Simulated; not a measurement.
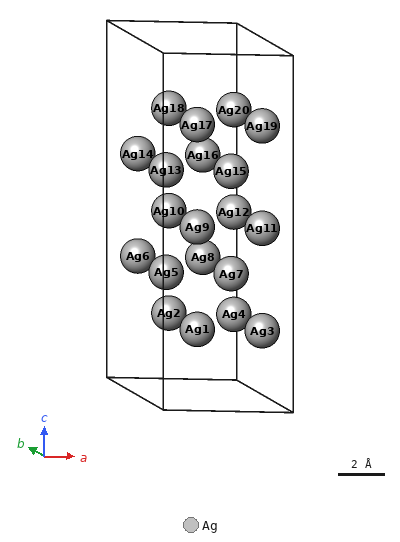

**Figure 1.** The input geometry (spheres-only view of the cell of the calculation, with the vacuum cut short, seen slightly off an axis; atoms are numbered from 1 in the order of the input). An atom can appear more than once, as a periodic image.

## Geometry relaxation, with input and output: Ag (part 1 of 3)

Ag (slab, 20 atoms in the cell), computed with DFT PBE+D3(BJ), scalar-relativistic, plane waves, PAW, no spin polarisation.

The structure derives from an entry of the Crystallography Open Database. The input holds or restrains some coordinates. Forces given for the steps count only the free coordinates. It belongs to a series of runs on one base structure; here: clean slab, lower half held. Figures and captions count atoms from 1; the log counts them from 0 in places.

Log:
```
Engine: dft, x86_64-unknown-linux-gnu
Pseudopotentials: kind: paw
Pseudopotential: Ag, paw, valence charge 19, recommended cutoff 420 eV (normal), Ag.paw
Functional definition: PBE
  parameter kappa = 0.804
  parameter beta = 0.06672455060314922
  exchange = pbe_x(kappa = kappa, mu = beta*pi^2/3)
  correlation = pbe_c(beta = beta)
Crystal: 20 atoms, lattice volume = 759.595 Å³
Basis set: ecut = 420 eV, 14897 PW (Γ), exchange–correlation on 80×80×360 points (8 copies of the dense FFT grid, shifted against one another)
Bands: 228, of which v1, the nominal top of the filled ones, is band 190 counted from 1 (189 counted from 0)
Symmetry: 24 space group operations
k-points: 7 of 36 (time reversal used)
Non-local potential: Ag, projectors of the file, l = 0: 3, l = 1: 2, l = 2: 2, l = 3: 1
PAW form: soft (Blöchl's): semilocal exchange-correlation on the pseudo side does not see the compensation charge
PAW one-centre angular grid: Ag, 590 points (default); XC on 64 Gauss nodes
Initial density: superposition of atomic densities (neutral atoms: chi_scale 0, normalization atom), corrected by the library's trained network
Initial wavefunctions: pseudopotential atomic-orbital guess
Functional: x = pbe(κ = 0.804, μ = 0.2195149727645171), c = pbe(β = 0.06672455060314922)
SCF iter   1: F=—  HF=-151817.589951 eV  |F-HF|=—  |Δ(HF+E_count)|=         —  Δρ=2.11e-3  dr2=4.20e-1  ethr=1.77e-3  p=0.000 e·Å  D=1.15e-13 V/Å  ΔV_dip=-0.00 eV  dr2_dipole=4.11e-7  V_vac-E_F(+/−)=4.45/4.45 eV  ⟨swp⟩=6.0  Hψ=6094  notcnv=0  defer=80
efield: sawtooth ramp at fractional position 0.9800 (placed from the atoms, in the widest stretch of the axis that holds none; the zero of the levels goes with the place), width 0.0400; the density the first Hamiltonian is built on has a dipole p = 0.000 e·Å; the dipole correction subtracts the counter field D = 1.15e-13 V/Å, which shifts the + side's vacuum level by -0.00 eV against the − side's; the planar-averaged density in the ramp window peaks in size at 4.5e-6 e/Å³
preconditioner: auto → LDOS  [insulator: Δε(μ)=0.131 eV  Ē_g=9.435 eV  σ=0.100 eV  W_gap=0.63  n_scr=176 (ndim 8)  ℏωp=20.0 eV  f_vac=0.521  D(μ)=5.05/eV (n_scr^D=8)  ε∞_Penn≈5.5  β→1.0]
SCF iter   2: F=—  HF=-151817.592438 eV  |F-HF|=—  |Δ(HF+E_count)|=   2.49e-3  Δρ=1.95e-3  dr2=6.86e-2  ethr=1.10e-4  p=0.000 e·Å  D=1.90e-5 V/Å  ΔV_dip=-0.00 eV  dr2_dipole=3.75e-7  V_vac-E_F(+/−)=4.46/4.46 eV  ⟨swp⟩=2.4  Hψ=2720  notcnv=0  defer=163
SCF iter   3: F=—  HF=-151817.583409 eV  |F-HF|=—  |Δ(HF+E_count)|=   9.03e-3  Δρ=6.97e-4  dr2=5.71e-3  ethr=1.80e-5  p=0.000 e·Å  D=8.46e-6 V/Å  ΔV_dip=-0.00 eV  dr2_dipole=9.11e-8  V_vac-E_F(+/−)=4.46/4.46 eV  ⟨swp⟩=2.0  Hψ=2161  notcnv=0  defer=163
SCF iter   4: F=—  HF=-151817.582767 eV  |F-HF|=—  |Δ(HF+E_count)|=   6.42e-4  Δρ=1.00e-4  dr2=3.18e-4  ethr=1.50e-6  p=0.000 e·Å  D=4.96e-6 V/Å  ΔV_dip=-0.00 eV  dr2_dipole=1.95e-8  V_vac-E_F(+/−)=4.46/4.46 eV  ⟨swp⟩=2.0  Hψ=2221  notcnv=0  defer=161
SCF iter   5: F=—  HF=-151817.582765 eV  |F-HF|=—  |Δ(HF+E_count)|=   2.40e-6  Δρ=4.43e-5  dr2=2.32e-5  ethr=8.36e-8  p=0.000 e·Å  D=2.73e-6 V/Å  ΔV_dip=-0.00 eV  dr2_dipole=4.82e-9  V_vac-E_F(+/−)=4.46/4.46 eV  ⟨swp⟩=2.0  Hψ=2161  notcnv=0  defer=161
SCF iter   6: F=-151817.582767 eV  HF=-151817.582766 eV  |F-HF|=4.51e-7  |Δ(HF+E_count)|=   1.36e-6  Δρ=1.26e-5  dr2=1.60e-6  ethr=5.92e-9  p=0.000 e·Å  D=1.12e-6 V/Å  ΔV_dip=-0.00 eV  dr2_dipole=6.17e-10  V_vac-E_F(+/−)=4.46/4.46 eV  ⟨swp⟩=20.3  Hψ=16363  notcnv=0
SCF 1 converged in 6 iterations: F = -151817.582767 eV  dr2 = 1.60e-6
  greatest PAW one-centre occupation: 1.000 electrons in one spin orbital (limit 2), on the Ag atom at site 11 (counted from 0), in its partial waves of l = 0
relax step   1: F+E_penalty+E_count = -151817.58276690 eV  Δ(F+E_penalty+E_count) = +0.000e0 eV  max|allowed force component| = 1.436e-1 eV/Å  Δτ_max = 0.0000 Å  (6 SCF iters, dr2 threshold 2.25e-5 eV, accepted)
Initial density: handed on by an earlier stage of this run
Initial wavefunctions: those handed on with the density
iter 1 solved again at ethr=2.76e-6 eV; its pass at ethr=3.10e-3 eV (dr2=1.05e-2 eV) is discarded
SCF iter   1: F=—  HF=-151817.588894 eV  |F-HF|=—  |Δ(HF+E_count)|=         —  Δρ=9.27e-4  dr2=9.12e-3  ethr=2.76e-6  p=0.000 e·Å  D=1.09e-6 V/Å  ΔV_dip=-0.00 eV  dr2_dipole=1.28e-3  V_vac-E_F(+/−)=4.47/4.47 eV  ⟨swp⟩=3.0  Hψ=4957  notcnv=0  defer=196
efield: sawtooth ramp at fractional position 0.9800 (handed on by an earlier solve), width 0.0400; the density the first Hamiltonian is built on has a dipole p = 0.000 e·Å; the dipole correction subtracts the counter field D = 1.09e-6 V/Å, which shifts the + side's vacuum level by -0.00 eV against the − side's; the planar-averaged density in the ramp window peaks in size at 4.4e-7 e/Å³
preconditioner: auto → LDOS  [insulator: Δε(μ)=0.151 eV  Ē_g=9.390 eV  σ=0.100 eV  W_gap=0.69  n_scr=176 (ndim 8)  ℏωp=20.0 eV  f_vac=0.521  D(μ)=6.12/eV (n_scr^D=10)  ε∞_Penn≈5.5  β→1.0]
SCF iter   2: F=—  HF=-151817.588315 eV  |F-HF|=—  |Δ(HF+E_count)|=   5.79e-4  Δρ=6.73e-4  dr2=4.19e-3  ethr=2.40e-6  p=-0.003 e·Å  D=-7.25e-4 V/Å  ΔV_dip=0.02 eV  dr2_dipole=2.30e-5  V_vac-E_F(+/−)=4.48/4.46 eV  ⟨swp⟩=2.0  Hψ=2570  notcnv=0  defer=196
SCF iter   3: F=—  HF=-151817.587345 eV  |F-HF|=—  |Δ(HF+E_count)|=   9.69e-4  Δρ=2.27e-4  dr2=9.49e-4  ethr=1.10e-6  p=-0.004 e·Å  D=-9.89e-4 V/Å  ΔV_dip=0.03 eV  dr2_dipole=2.76e-4  V_vac-E_F(+/−)=4.49/4.46 eV  ⟨swp⟩=2.0  Hψ=2600  notcnv=0  defer=196
SCF iter   4: F=—  HF=-151817.587649 eV  |F-HF|=—  |Δ(HF+E_count)|=   3.03e-4  Δρ=6.04e-5  dr2=5.92e-5  ethr=2.50e-7  p=-0.004 e·Å  D=-1.03e-3 V/Å  ΔV_dip=0.03 eV  dr2_dipole=2.47e-5  V_vac-E_F(+/−)=4.49/4.46 eV  ⟨swp⟩=2.0  Hψ=2043  notcnv=0  defer=196
SCF iter   5: F=—  HF=-151817.587644 eV  |F-HF|=—  |Δ(HF+E_count)|=   4.80e-6  Δρ=3.17e-5  dr2=8.87e-6  ethr=1.56e-8  p=-0.005 e·Å  D=-1.12e-3 V/Å  ΔV_dip=0.03 eV  dr2_dipole=2.12e-6  V_vac-E_F(+/−)=4.49/4.46 eV  ⟨swp⟩=2.0  Hψ=2164  notcnv=0  defer=196
SCF iter   6: F=-151817.587643 eV  HF=-151817.587643 eV  |F-HF|=1.95e-7  |Δ(HF+E_count)|=   6.16e-7  Δρ=6.21e-6  dr2=3.95e-7  ethr=3.39e-10  p=-0.005 e·Å  D=-1.14e-3 V/Å  ΔV_dip=0.03 eV  dr2_dipole=2.51e-7  V_vac-E_F(+/−)=4.49/4.46 eV  ⟨swp⟩=16.7  Hψ=14466  notcnv=0
SCF 2 converged in 6 iterations: F = -151817.587643 eV  dr2 = 3.95e-7
relax step   2: F+E_penalty+E_count = -151817.58764321 eV  Δ(F+E_penalty+E_count) = -4.876e-3 eV  max|allowed force component| = 1.023e-1 eV/Å  Δτ_max = 0.0383 Å  (6 SCF iters, dr2 threshold 1.29e-6 eV, accepted)
SCF iter   1: F=—  HF=-151817.592191 eV  |F-HF|=—  |Δ(HF+E_count)|=         —  Δρ=4.18e-4  dr2=1.94e-3  ethr=4.56e-6  p=-0.005 e·Å  D=-1.14e-3 V/Å  ΔV_dip=0.03 eV  dr2_dipole=4.86e-4  V_vac-E_F(+/−)=4.49/4.46 eV  ⟨swp⟩=3.0  Hψ=3579  notcnv=0  defer=196
efield: sawtooth ramp at fractional position 0.9800 (handed on by an earlier solve), width 0.0400; the density the first Hamiltonian is built on has a dipole p = -0.005 e·Å; the dipole correction subtracts the counter field D = -1.14e-3 V/Å, which shifts the + side's vacuum level by +0.03 eV against the − side's; the planar-averaged density in the ramp window peaks in size at 4.5e-7 e/Å³
preconditioner: auto → LDOS  [insulator: Δε(μ)=0.147 eV  Ē_g=9.387 eV  σ=0.100 eV  W_gap=0.68  n_scr=176 (ndim 8)  ℏωp=20.0 eV  f_vac=0.521  D(μ)=6.30/eV (n_scr^D=10)  ε∞_Penn≈5.5  β→1.0]
SCF iter   2: F=—  HF=-151817.592168 eV  |F-HF|=—  |Δ(HF+E_count)|=   2.31e-5  Δρ=3.06e-4  dr2=1.36e-3  ethr=5.10e-7  p=-0.003 e·Å  D=-7.85e-4 V/Å  ΔV_dip=0.02 eV  dr2_dipole=2.06e-4  V_vac-E_F(+/−)=4.48/4.46 eV  ⟨swp⟩=2.1  Hψ=3012  notcnv=0  defer=196
SCF iter   3: F=—  HF=-151817.591950 eV  |F-HF|=—  |Δ(HF+E_count)|=   2.18e-4  Δρ=6.59e-5  dr2=7.10e-5  ethr=3.58e-7  p=-0.003 e·Å  D=-7.64e-4 V/Å  ΔV_dip=0.02 eV  dr2_dipole=1.87e-5  V_vac-E_F(+/−)=4.48/4.46 eV  ⟨swp⟩=2.0  Hψ=2168  notcnv=0  defer=196
SCF iter   4: F=—  HF=-151817.592211 eV  |F-HF|=—  |Δ(HF+E_count)|=   2.61e-4  Δρ=3.10e-5  dr2=9.64e-6  ethr=1.87e-8  p=-0.003 e·Å  D=-7.61e-4 V/Å  ΔV_dip=0.02 eV  dr2_dipole=1.92e-6  V_vac-E_F(+/−)=4.48/4.46 eV  ⟨swp⟩=2.3  Hψ=2326  notcnv=0  defer=196
SCF iter   5: F=—  HF=-151817.592210 eV  |F-HF|=—  |Δ(HF+E_count)|=   1.85e-6  Δρ=8.13e-6  dr2=1.11e-6  ethr=2.54e-9  p=-0.003 e·Å  D=-7.30e-4 V/Å  ΔV_dip=0.02 eV  dr2_dipole=5.44e-7  V_vac-E_F(+/−)=4.48/4.46 eV  ⟨swp⟩=2.3  Hψ=2389  notcnv=0  defer=196
SCF iter   6: F=—  HF=-151817.592210 eV  |F-HF|=—  |Δ(HF+E_count)|=   1.53e-7  Δρ=2.56e-6  dr2=1.43e-7  ethr=2.91e-10  p=-0.003 e·Å  D=-7.18e-4 V/Å  ΔV_dip=0.02 eV  dr2_dipole=7.00e-8  V_vac-E_F(+/−)=4.48/4.46 eV  ⟨swp⟩=2.1  Hψ=2086  notcnv=0  defer=196
SCF iter   7: F=-151817.592210 eV  HF=-151817.592210 eV  |F-HF|=2.42e-9  |Δ(HF+E_count)|=   4.30e-8  Δρ=6.33e-7  dr2=8.66e-9  ethr=2.63e-11  p=-0.003 e·Å  D=-7.13e-4 V/Å  ΔV_dip=0.02 eV  dr2_dipole=4.93e-9  V_vac-E_F(+/−)=4.48/4.46 eV  ⟨swp⟩=14.7  Hψ=11041  notcnv=0
SCF 3 converged in 7 iterations: F = -151817.592210 eV  dr2 = 8.66e-9
relax step   3: F+E_penalty+E_count = -151817.59220971 eV  Δ(F+E_penalty+E_count) = -4.566e-3 eV  max|allowed force component| = 1.238e-3 eV/Å  Δτ_max = 0.0185 Å  (7 SCF iters, accepted)
```

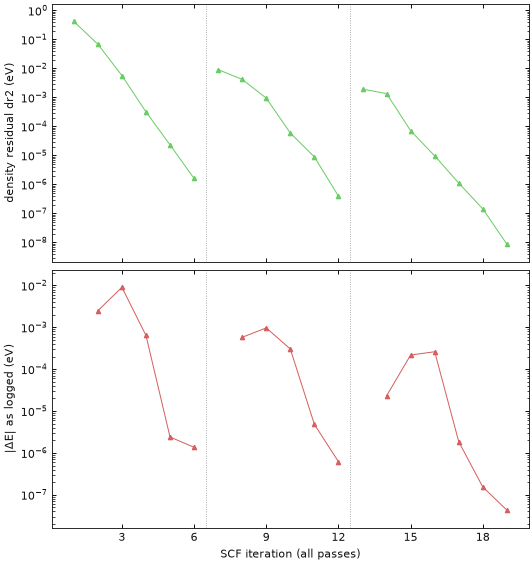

**Figure 2.** Convergence of the self-consistent field: density residual dr2 and size of the energy change against the SCF iteration. The dotted lines part the SCF passes of the relaxation: geometry steps, rejected trials and re-solves on a re-selected basis. The passes take 6, 6 and 7 iterations.

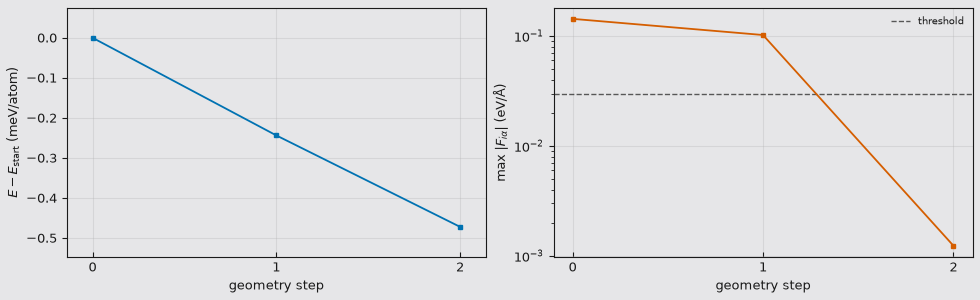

**Figure 3.** Progress of the restrained relaxation, step by step (the first geometry is step 0 here and step 1 in the log).

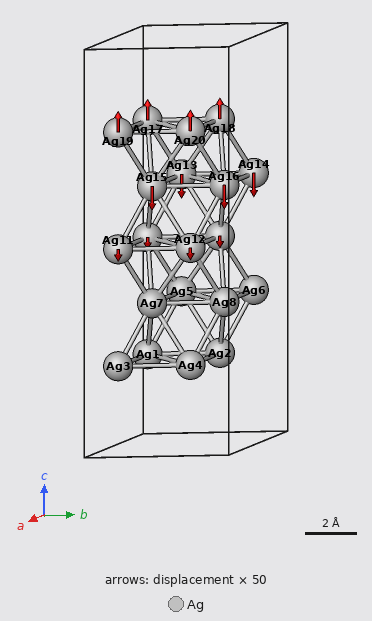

**Figure 4.** The starting structure with the displacements as red arrows, magnified 50 times (ball-and-stick view of the cell of the calculation, with the vacuum cut short, seen slightly off an axis). The largest moves, 0.020 Å, are those of Ag13, Ag14, Ag15 and Ag16. The cell doesn't change. Among the contacts that change: Ag13–Ag17 2.884 → 2.915 Å. The energy falls by 0.5 meV per atom in 2 geometry steps. Largest force component: 0.14 eV/Å at the start, 0.0012 eV/Å at the end. (Atoms are counted from 1 in the order of the input.)

```
WARN: The output density's exchange-correlation potential varies sharply where the density is thin. Do not read a vacuum level from v_tot or v_xc, or from such a field of the output density. On a cell that repeats whose density bears no net charge and no dipole along the vacuum's axis use v_es (v_loc + v_h of the components); under efield.dipole_correction with no amplitude use v_es + v_field, which holds any external_charges[].barrier, or the levels of the report's work_function block, which leave it out; under a non-zero efield.amplitude the vacuum is tilted and has no level; on a cell that repeats and bears such a dipole with no correction it is tilted too, and efield.dipole_correction with no amplitude gives each side of its ramp a level where efield: is served; in a cell that repeats whose density bears a net charge (total_charge, or a fill off its count) it is curved and has none; of a slab under crystal.periodic whose density bears no net charge use v_es, which has a level on each side, short of where the two are joined; of another it falls or rises all the way out and has none; of a slab beside external_charges read slab_vacuum_level instead, which it has where they leave it neutral. The grid or the basis barely resolves most such structure, and the values can differ between equally converged runs; as a rule a tighter scf.convergence.dr2_threshold does not remove it. Where the density itself ripples (under the LDA too) a higher basis.ecutwfc lessens it. The files hold the spikes' plane waves up to the density's cutoff. Files: v_tot_of_output_density and the like, and their columns of v_z.tsv (output.write_potential); v_xc_of_output_density and the like, and their columns of v_comp_z.tsv (output.write_potential_components). Measured: with its Gaussian average of σ = 0.25 Å subtracted twice, the exchange-correlation potential is over 0.1 eV at 580 of the grid points where the equally averaged density (valence and model cores) is under 1e-3 e/Å³, and 0.172 eV at the most among them, at an averaged density of 8.6e-9 e/Å³. See output.write_potential in the manual, Limitations
SCF converged after 7 iterations
Free energy (F): -151817.592210 eV
Harris-Foulkes:  -151817.592210 eV  (|F-HF|=2.42e-9)
Internal energy: -151817.560346 eV  (E = F + TS)
E sigma→0 (E₀):  -151817.576278 eV
Entropy (-TS):   -0.031864 eV (-1.593 meV/atom)
Fermi energy:    5.360517 eV
Dipole field:    D = -0.000665 V/Å  (p = -0.002790 e·Å, saw-weighted, corrected)
Work function:   Φ+ = 4.4776 eV   Φ− = 4.4600 eV
Levels:          The Fermi level and band energies are counted from a zero that moves with the ramp; work functions are not
```

Cost: the PBE+D3(BJ) relaxation behind this (20 atoms in its input) took 83 s on 4 threads of Intel Xeon Platinum 8488C (Sapphire Rapids), with a peak memory of 3.6 GiB. The command was `dft run input.yaml --threads 4 --pin off --max-ram 10240MiB --backend cpu --events-out ev --progress --plain --runs-dir out`. The host was shared, and the program was a development build.
